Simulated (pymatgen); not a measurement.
# X-ray and neutron powder patterns of MgCl₂

MgCl₂ (space group Ama2, No. 40), a = 9.554 Å, b = 7.836 Å and c = 4.247 Å (computed by DFT). Both patterns were computed from this one structure by kinematic theory, for Cu Kα₁ radiation (1.5406 Å) and neutrons of 1 Å (nuclear scattering alone). The axis Q = 4π sin θ/λ doesn’t depend on the wavelength, so lines of the same planes stand at the same place.

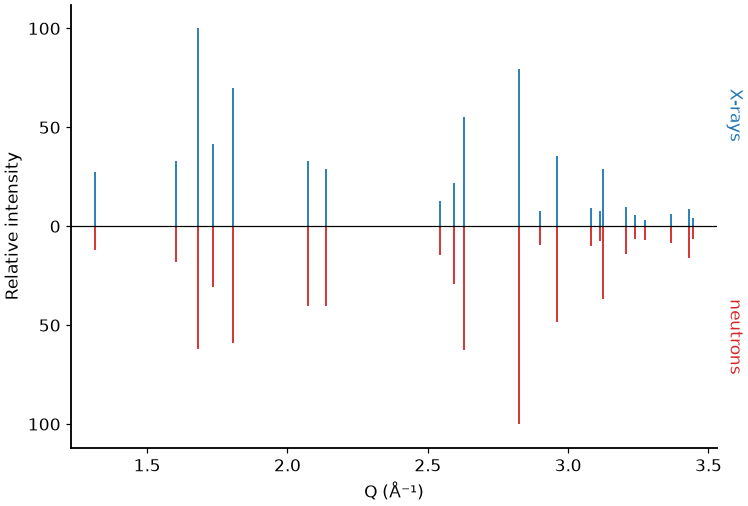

In the range that both cover, (011) (d = 3.734 Å) is the strongest line with X-rays and (031) (d = 2.225 Å) with neutrons. (011) goes from 100 % with X-rays to 62 % with neutrons. X-rays scatter from electrons, so Cl with 17 of them outweighs Mg with 12, and the atoms' scattering falls off towards high Q. Neutrons scatter from nuclei, without such a fall-off, and with scattering lengths that have nothing to do with the number of electrons: 9.6 fm for Cl and 5.4 fm for Mg. The X-ray pattern was computed with B factors of 0.8 to 0.9 Å², the neutron pattern with the atoms at rest. Both patterns are scaled to their strongest line in the range shown, and some weak lines are left out. MgCl₂ normally takes another structure (R3̄m).

Run times and hardware (pymatgen, MgCl2), all on 1 thread of Arm Neoverse V1, shared host:

| run | wall time |
| --- | --- |
| X-ray powder pattern | 1.5 s |
| neutron powder pattern | 1.8 s |
